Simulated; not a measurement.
C6H3FHf: single-point calculation

System: C6H3FHf, SMILES C#[C][Hf]([F])([C]#C)[C]#C.
Method: RKS BLYP-D4/def2-TZVPP.

The geometry comes from this level: PBE0-D4/def2-TZVP.

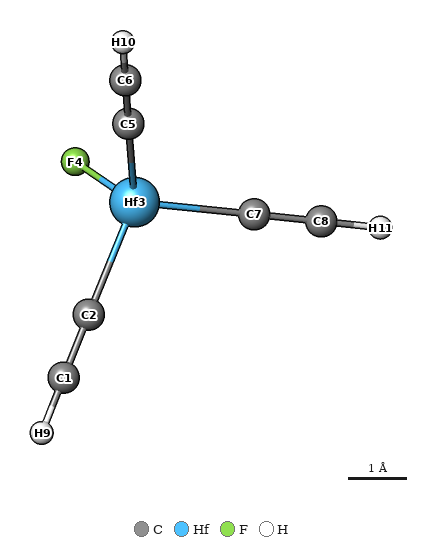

*The input geometry (ball-and-stick view, seen at a tilt; atoms are numbered from 1 in the order of the input). Sticks mark near contacts.*

## Input file
```yaml
crystal:
  periodic: [false, false, false]
  atoms:
    - {symbol: C, position_ang: [-0.658883, 0.140228, 3.143528]}
    - {symbol: C, position_ang: [-0.678617, 0.134008, 1.928467]}
    - {symbol: Hf, position_ang: [-0.689830, 0.119558, -0.241940]}
    - {symbol: F, position_ang: [-2.446579, 0.424727, -0.858323]}
    - {symbol: C, position_ang: [0.614353, 1.685586, -0.988699]}
    - {symbol: C, position_ang: [1.354823, 2.556792, -1.400410]}
    - {symbol: C, position_ang: [-0.001853, -1.808667, -0.962806]}
    - {symbol: C, position_ang: [0.394809, -2.886293, -1.360531]}
    - {symbol: H, position_ang: [-0.639773, 0.145343, 4.210825]}
    - {symbol: H, position_ang: [2.006673, 3.321327, -1.761083]}
    - {symbol: H, position_ang: [0.744868, -3.832609, -1.709038]}
basis:
  gaussian: {orbitals: def2-TZVPP}
hamiltonian: {xc: {name: BLYP}, dispersion: d4}
output: {orbitals: {seedname: orbitals}}
```

Machine: 4 threads of Arm Neoverse V1, 23 GiB of memory available, shared host.

Run as:
```bash
dft run in.yaml --threads 4 --pin off --events-out ev --progress --plain --max-ram 11315MiB
```

## The program's output
```
Functional definition: BLYP
  name "BLYP"
  cite "Becke, Phys. Rev. A 38, 3098 (1988) doi:10.1103/PhysRevA.38.3098"
  cite "Lee, Yang & Parr, Phys. Rev. B 37, 785 (1988) doi:10.1103/PhysRevB.37.785"
  parameter beta = 0.0042
  parameter a = 0.04918
  parameter b = 0.132
  parameter c = 0.2533
  parameter d = 0.349
  exchange = b88_x(beta = beta)
  correlation = lyp_c(a = a, b = b, c = c, d = d)
1771 factors; their error is unknown
mean field evaluation 1: about -10266.2540 eV, gradient 1.1e2 eV
mean field evaluation 2: about -10042.5076 eV, gradient 3.1e2 eV
mean field evaluation 4: about -10275.5290 eV, gradient 8.1e1 eV
mean field evaluation 8: about -10293.3177 eV, gradient 2.9e-1 eV
mean field evaluation 16: about -10293.2922 eV, gradient 3.3e-3 eV
mean field -10293.29219087 eV, -378.2715109705 hartree, gradient 4.8e-5 eV, S^2 0.000000; 0 other end points of the search recorded, 0 dependent functions left out
reference -10293.29264753 eV, -378.2715277524 hartree; 30, 30 occupied and 285, 285 virtual orbitals, 1771 factors
Total energy: -10293.80598251 eV, -378.2903924648 hartree
```

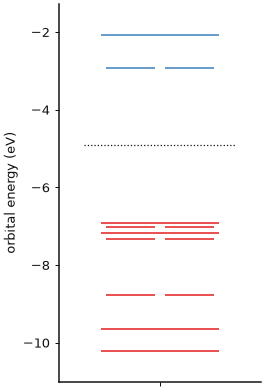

*Orbital energies near the frontier; the dotted line parts filled from empty levels, and levels within 0.02 eV of each other stand side by side.*

Highest filled −6.91 eV, lowest empty −2.92 eV, 3.99 eV apart.

## Summary

- outcome: converged
- total energy: −10293.8060 eV
- mean-field energy: −10293.2926 eV
- dispersion energy: −0.5133 eV
- SCF solution under orbital rotations: stable
- HOMO: −6.91 eV
- LUMO: −2.92 eV
- wall time: 4.3 s (CPU time 16 s)
- peak memory: 0.47 GiB
